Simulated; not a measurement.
# SrAlSiH: zone-centre modes as displacements

SrAlSiH, trigonal, space group P3m1 (No. 156). Drawn are three of the zone-centre modes. The arrows give direction and relative size of each atom's displacement. Modes computed with LDA by linear response (a plane-wave cutoff of 420 eV and 12 × 12 × 8 k-points), at the computed lattice constants.

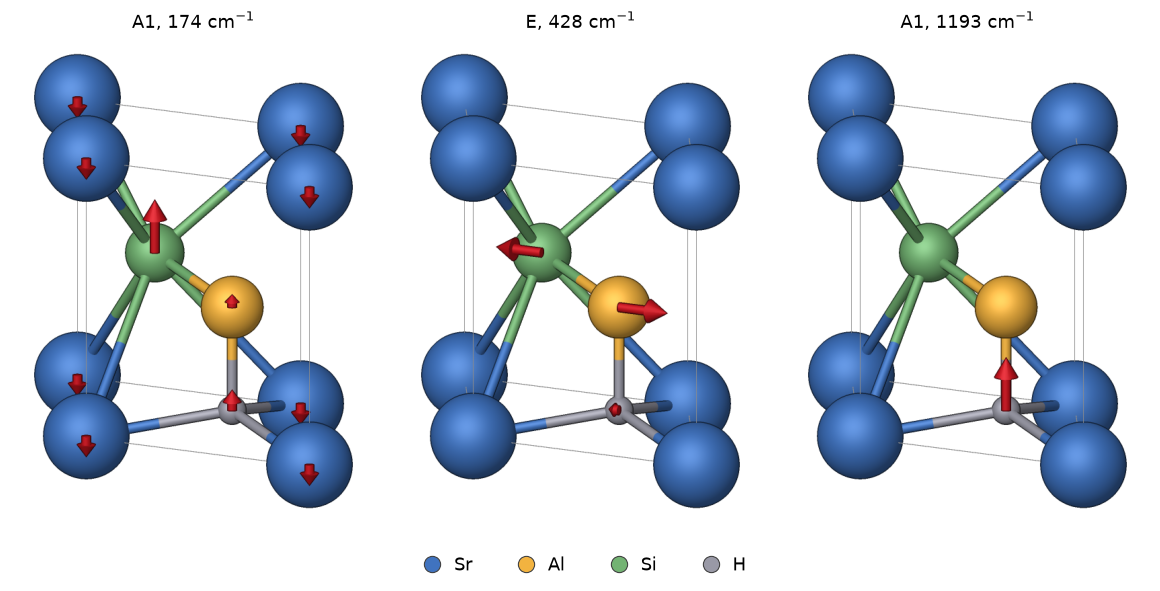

- The A1 mode at 174 cm⁻¹: Si has 64 % of the kinetic energy.
- The E mode at 428 cm⁻¹ is twofold, so the motion can also point elsewhere; in it the Sr atom stays at rest and the Al atom, the Si atom and the H atom move.
- The A1 mode at 1193 cm⁻¹: H has 98 % of the kinetic energy. It absorbs infrared light.
- For polar vibrations these are the transverse frequencies; the longitudinal partner, which the crystal's own electric field lifts, lies higher.

Whether SrAlSiH takes this structure at room conditions isn't tested here.

Cost of the run (DFPT phonons, LDA, SrAlSiH, 4 atoms, k-mesh 12×12×8, cutoff 420 eV): 1.8 min of wall time on 2 threads of Intel Xeon 6975P-C (Granite Rapids), shared host.
